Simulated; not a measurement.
Single-point calculation, with input and output: BiPd6Se

BiPd6Se (R-3m, 8 atoms in the cell), computed with DFT PBEsol, scalar-relativistic, plane waves, PAW, no spin polarisation.

The structure derives from a Materials Project entry. Figures and captions count atoms from 1; the log counts them from 0 in places.

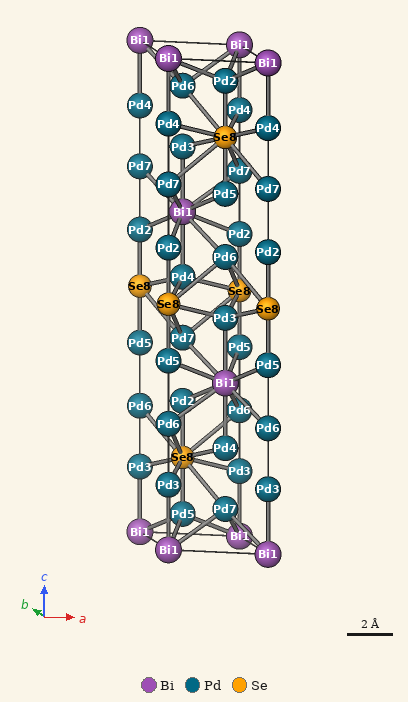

*The structure as given in the input (ball-and-stick view of the cell 3 times as large as that of the calculation, set on its symmetry axes, seen slightly off an axis; atoms are numbered from 1 in the order of the input). An atom can appear more than once, as a periodic image.*

## Input
```yaml
crystal:
  lattice:
    - [-2.298681945, 3.9814339192, 0.0]
    - [-4.59736389, 0.0, 0.0]
    - [-2.298681945, 1.3271446397, 7.4722022489]
  atoms:
    - { symbol: Bi, position: [0.0, 0.0, 0.0] }
    - { symbol: Pd, position: [0.385004, 0.385004, 0.844988] }
    - { symbol: Pd, position: [0.867469, 0.867469, 0.397593] }
    - { symbol: Pd, position: [0.132531, 0.132531, 0.602407] }
    - { symbol: Pd, position: [0.614996, 0.614996, 0.155012] }
    - { symbol: Pd, position: [0.74359, 0.74359, 0.76923] }
    - { symbol: Pd, position: [0.25641, 0.25641, 0.23077] }
    - { symbol: Se, position: [0.5, 0.5, 0.5] }
basis:
  ecutwfc: 420
  fft_grid_basis: typed
kpoints:
  mp_grid: { grid: [6, 6, 6] }
hamiltonian:
  xc: pbesol
  pseudopotentials: { kind: paw }
scf:
  occupations: { method: gaussian, width: 0.05 }
  n_extra_bands: 8
output:
  forces: true
  stress: false
  eigenvalues: true
  bader: false
  write_density: false
  volumetric_format: npy
  band_densities:
    - { e_range: [-0.25, 0.25] }
    - { e_range: [-1.2, 0.0] }
    - { e_range: [0.0, 1.2] }
    - { e_range: [-6.28, -4.17] }
    - { e_range: [-4.17, -2.09] }
    - { e_range: [-6.29, 3.28] }
    - { e_range: [-11.77, -11.13] }
  dos:
    e_range: [-30, 8]
    de: 0.02
    method: { smearing: { sigma: 0.03, scheme: gaussian } }
    projected: { site_lists: { Bi: [Bi], Pd: [Pd], Se: [Se] } }
checkpoint:
  read: start.run
  write: ck
  compress: false
  write_wavefunctions: false
  write_every: 100000
```

Machine: 2 threads of Arm Neoverse N1, 98 GiB of memory available, shared host.

Run as:
```bash
dft run input.yaml --threads 2 --pin off --max-ram 4096MiB --backend cpu --events-out ev --progress --plain --runs-dir out
```

## Log
```
scf.n_extra_bands = 8 over 70 filled bands (N_el = 139.0): the run solves 78 bands
Engine: dft, aarch64-unknown-linux-gnu
Pseudopotentials: kind: paw
Pseudopotential: Bi, paw, valence charge 15, recommended cutoff 420 eV (normal), Bi.paw
Pseudopotential: Pd, paw, valence charge 18, recommended cutoff 420 eV (normal), Pd.paw
Pseudopotential: Se, paw, valence charge 16, recommended cutoff 420 eV (normal), Se.paw
Functional definition: PBEsol
  exchange = pbesol_x
  correlation = pbesol_c
Crystal: 8 atoms, lattice volume = 136.772 Å³
Basis set: ecut = 420 eV, 2713 PW (Γ), exchange–correlation on 64×64×108 points (8 copies of the dense FFT grid, shifted against one another)
Bands: 78, of which v1, the nominal top of the filled ones, is band 70 counted from 1 (69 counted from 0)
Symmetry: 12 space group operations
Space group: R-3m (ITA 166), of the structure as read, at distance tolerance 5.2e-5 Å
k-points: 32 of 216
Non-local potential: Bi, projectors of the file, l = 0: 2, l = 1: 2, l = 2: 2, l = 3: 2
Non-local potential: Pd, projectors of the file, l = 0: 2, l = 1: 2, l = 2: 2, l = 3: 1
Non-local potential: Se, projectors of the file, l = 0: 2, l = 1: 2, l = 2: 3, l = 3: 1
PAW form: soft (Blöchl's): semilocal exchange-correlation on the pseudo side does not see the compensation charge
PAW frozen core: Bi, regenerated for the run's functional, and the local potential with it (the file was generated under x = pbe(κ = 0.804, μ = 0.2195149727645171), c = pbe(β = 0.06672455060314922))
PAW frozen core: Pd, regenerated for the run's functional, and the local potential with it (the file was generated under x = pbe(κ = 0.804, μ = 0.2195149727645171), c = pbe(β = 0.06672455060314922))
PAW frozen core: Se, regenerated for the run's functional, and the local potential with it (the file was generated under x = pbe(κ = 0.804, μ = 0.2195149727645171), c = pbe(β = 0.06672455060314922))
PAW one-centre angular grid: Bi, 590 points (default); XC on 64 Gauss nodes
PAW one-centre angular grid: Pd, 590 points (default); XC on 64 Gauss nodes
PAW one-centre angular grid: Se, 590 points (default); XC on 64 Gauss nodes
Initial density: read from a saved state, or passed on in memory by an earlier SCF of this step, an earlier step, the calling program or the single point that the run made first
Stability of the state it starts from, as read at its close in the unpolarized treatment: not read negative (Ritz values of 1 − χ₀K, real part plus size of imaginary part, from 1.1 to 1.3, by its mixing steps under the symmetry group of the SCF that read it)
Initial wavefunctions: pseudopotential atomic-orbital guess
Functional: x = pbesol(κ = 0.804, μ = 0.12345679012345678), c = pbesol(β = 0.046)
iter 1 solved again at ethr=8.91e-9 eV; its pass at ethr=3.10e-3 eV (dr2=1.24e-5 eV) is discarded
SCF iter   1: F=—  HF=-59107.243902 eV  |F-HF|=—  |Δ(HF+E_count)|=         —  Δρ=3.97e-6  dr2=1.87e-8  ethr=8.91e-9  ⟨swp⟩=4.3  Hψ=17335  notcnv=0
preconditioner: auto → Kerker (q_TF=auto, 2.736 Å⁻¹)  [metal: Δε(μ)=0.045 eV  Ē_g=8.616 eV  σ=0.050 eV  W_gap=0.47  n_scr=42 (ndim 8)  ℏωp=28.6 eV  f_vac=0.000  D(μ)=4.01/eV (n_scr^D=28)]
SCF iter   2: F=-59107.243903 eV  HF=-59107.243903 eV  |F-HF|=3.80e-9  |Δ(HF+E_count)|=   1.30e-6  Δρ=2.07e-6  dr2=7.54e-9  ethr=1.35e-11  ⟨swp⟩=6.9  Hψ=10053  notcnv=0
SCF 1 converged in 2 iterations: F = -59107.243903 eV  dr2 = 7.54e-9
  greatest PAW one-centre occupation: 1.000 electrons in one spin orbital (limit 2), on the Se atom at site 7 (counted from 0), in its partial waves of l = 2
NSCF: frozen V_eff on 32 k-points
SCF converged after 2 iterations
Free energy (F): -59107.243903 eV
Harris-Foulkes:  -59107.243903 eV  (|F-HF|=3.80e-9)
Internal energy: -59107.238897 eV  (E = F + TS)
E sigma→0 (E₀):  -59107.241400 eV
Entropy (-TS):   -0.005007 eV (-0.626 meV/atom)
Fermi energy:    17.164707 eV
--- Per-component energies (eV) ---
  E_band       = -1350.361678
  E_kinetic    = 3504.007154
  E_local      = -14791.130298  (includes V_loc(G=0)·N_el)
  E_nonlocal   = 1297.533269
  E_hartree    = 6103.133897
  E_xc         = -1255.625324
  E_vxc        = -1504.100338  (∫ρ·V_xc dr)
  E_paw        = -34496.679633  (= ΣΔE_a)
  E_vpaw       = -2062.939389  (= ΣTr[D̂ρ^β])
  E_aug_tail   = 0.000179  (compensation charges beyond the density's cutoff)
  E_ewald      = -19471.391486
  E_core_change = 2.913347  (= ΣΔE_core)
  E_smearing   = -0.005007  (= −TS)
  E_closure    = -0.000000  (closes the sum)
  Σ components = -59107.243903   (vs F -59107.243903, Δ=0.00e0)
--- Forces (eV/Å), atoms counted from 1 ---
  atom   1  Bi     0.00000000     0.00000000     0.00000000
  atom   2  Pd     0.00000000     0.00000000    -0.01996366
  atom   3  Pd     0.00000000    -0.00000000     0.14033393
  atom   4  Pd    -0.00000000     0.00000000    -0.14033393
  atom   5  Pd    -0.00000000    -0.00000000     0.01996366
  atom   6  Pd     0.00000000     0.00000000    -0.02575205
  atom   7  Pd     0.00000000    -0.00000000     0.02575205
  atom   8  Se     0.00000000    -0.00000000     0.00000000
  max |Σ_I F_I| component: 3.70e-17 eV/Å
--- Band table (eV; the first three rows and the last of 32) ---
  k-point 0: bands = ["-66.8436", "-66.8425", "-66.7024", "-66.6960", "-66.4322", "-66.4315", "-32.6781", "-32.6641", "-32.6183", "-32.6183", "-32.6117", "-32.6117", "-32.4931", "-32.4931", "-32.4815", "-32.4691", "-32.4569", "-32.4569", "-32.1949", "-32.1918", "-32.1918", "-32.1902", "-32.1880", "-32.1880", "-31.8803", "-31.8803", "-31.8742", "-31.8742", "-31.8719", "-5.5689", "-5.5689", "-5.5567", "-5.5433", "-5.5433", "2.9827", "5.4826", "10.9466", "11.7476", "11.7476", "12.1074", "12.8388", "12.8388", "13.0765", "13.0765", "13.7999", "13.9049", "13.9120", "13.9120", "14.2483", "14.2483", "14.4686", "14.4686", "14.7563", "14.7563", "14.8106", "15.5281", "15.5281", "15.5482", "15.7348", "15.7348", "15.8753", "15.8753", "15.9650", "16.1130", "16.1130", "16.1631", "16.4383", "16.4383", "17.9164", "17.9766", "17.9766", "18.6503", "19.9610", "19.9610", "21.8005", "21.8005", "22.6630", "22.6630"]
  k-point 1: bands = ["-66.8436", "-66.8425", "-66.7024", "-66.6960", "-66.4322", "-66.4315", "-32.6775", "-32.6650", "-32.6183", "-32.6183", "-32.6117", "-32.6117", "-32.4931", "-32.4931", "-32.4813", "-32.4688", "-32.4569", "-32.4569", "-32.1956", "-32.1915", "-32.1915", "-32.1897", "-32.1883", "-32.1883", "-31.8803", "-31.8803", "-31.8742", "-31.8742", "-31.8718", "-5.5689", "-5.5689", "-5.5567", "-5.5433", "-5.5433", "2.9883", "5.4693", "11.0115", "11.7361", "11.7361", "11.9932", "12.8088", "12.8088", "13.1640", "13.1640", "13.7206", "13.8947", "13.8947", "14.0312", "14.2217", "14.2217", "14.4452", "14.4452", "14.7901", "14.7901", "14.8536", "15.5104", "15.5104", "15.5740", "15.6981", "15.6981", "15.7053", "15.9153", "15.9153", "16.0887", "16.0887", "16.4546", "16.4546", "16.4846", "17.8574", "17.9813", "17.9813", "18.8111", "19.9489", "19.9489", "21.8763", "21.8763", "21.9474", "22.5756"]
  k-point 2: bands = ["-66.8436", "-66.8425", "-66.7024", "-66.6960", "-66.4320", "-66.4317", "-32.6759", "-32.6672", "-32.6183", "-32.6183", "-32.6117", "-32.6117", "-32.4931", "-32.4931", "-32.4809", "-32.4682", "-32.4569", "-32.4569", "-32.1968", "-32.1909", "-32.1909", "-32.1890", "-32.1889", "-32.1889", "-31.8803", "-31.8803", "-31.8742", "-31.8742", "-31.8718", "-5.5689", "-5.5689", "-5.5567", "-5.5433", "-5.5433", "2.9997", "5.4428", "11.1772", "11.7142", "11.7142", "11.7476", "12.7693", "12.7693", "13.3597", "13.3597", "13.7212", "13.8143", "13.8143", "14.1652", "14.1652", "14.1821", "14.3923", "14.3923", "14.7773", "14.8958", "14.8958", "15.2674", "15.4159", "15.4159", "15.6970", "15.6970", "15.8730", "15.9631", "15.9631", "16.0379", "16.0379", "16.4832", "16.4832", "16.9872", "17.8650", "17.9908", "17.9908", "18.9199", "19.9252", "19.9252", "21.0635", "22.0690", "22.0690", "22.1014"]
  k-point 31: bands = ["-66.8424", "-66.8424", "-66.6991", "-66.6991", "-66.4327", "-66.4327", "-32.6760", "-32.6718", "-32.6288", "-32.6204", "-32.6014", "-32.6013", "-32.4971", "-32.4939", "-32.4938", "-32.4534", "-32.4534", "-32.4532", "-32.2042", "-32.2025", "-32.1909", "-32.1905", "-32.1830", "-32.1810", "-31.8820", "-31.8820", "-31.8744", "-31.8744", "-31.8714", "-5.5681", "-5.5681", "-5.5525", "-5.5412", "-5.5412", "3.2464", "6.0085", "11.4466", "11.4674", "11.5559", "12.2289", "12.5428", "12.6615", "13.3616", "13.3980", "13.6185", "13.7196", "13.8476", "14.1714", "14.2592", "14.2851", "14.4068", "14.4779", "14.5397", "14.6443", "14.7315", "14.8288", "14.9766", "15.0345", "15.2679", "15.5579", "15.7183", "15.9576", "15.9667", "16.1872", "16.2601", "16.3434", "16.5818", "16.5861", "16.6461", "16.9480", "17.0767", "17.1429", "19.5861", "19.9611", "21.0458", "21.9138", "23.0903", "23.3520"]
--- Band densities, each state counted as filled ---
  window                                       electrons  max residual (eV)  cut levels
  e_range: [-0.25, 0.25]                        2.388889             5.7e-5           0
  e_range: [-1.2, 0]                           15.305556             2.3e-6           0
  e_range: [0, 1.2]                             4.000000             3.0e-6           0
  e_range: [-6.28, -4.17]                      11.500000             2.3e-6           0
  e_range: [-4.17, -2.09]                      28.583333             2.3e-6           0
  e_range: [-6.29, 3.28]                       76.000000             3.0e-6           0
  e_range: [-11.77, -11.13]                     2.000000             1.7e-6           0
```

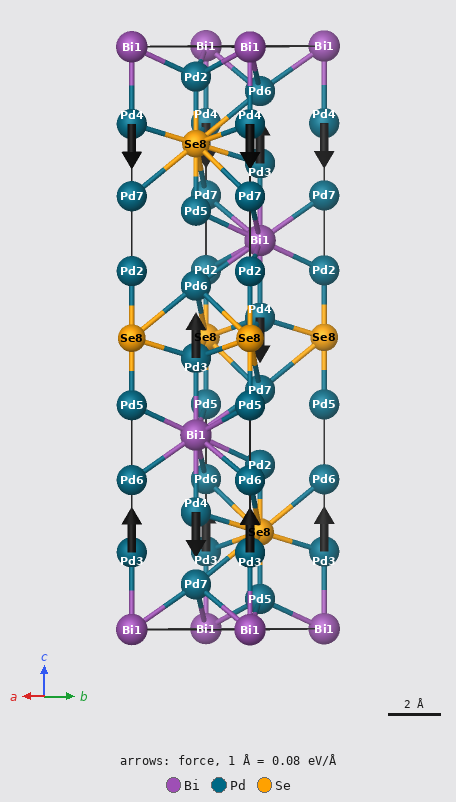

*Forces on the atoms as black arrows (ball-and-stick view of the cell 3 times as large as that of the calculation, set on its symmetry axes, seen at an oblique angle; atoms are numbered from 1 in the order of the input).*

The largest act on Pd3, Pd4 (0.14 eV/Å). The geometry is not a stationary point of this energy.

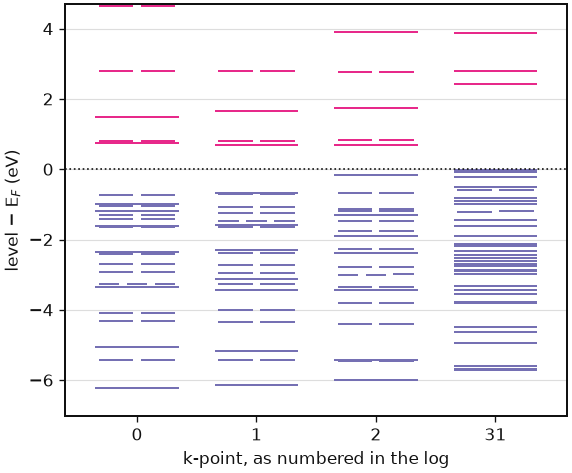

*Kohn–Sham levels near the Fermi level (dotted) at the few k-points that the log prints; levels within 0.02 eV of each other stand side by side.*

The system is metallic on the full mesh.

## Results in brief

- outcome: converged
- space group (tolerance 0.01 Å): R-3m (166)
- electrons treated: 139
- free energy: −59107.2439 eV
- Fermi energy: 17.165 eV
- gap on the k-point mesh: none (metallic)
- largest force (length of the vector): 0.140 eV/Å
- wall time: 33 s (CPU time 61 s)
- peak memory: 0.62 GiB

## Notes

Spin–orbit coupling is left out, which matters for Bi.
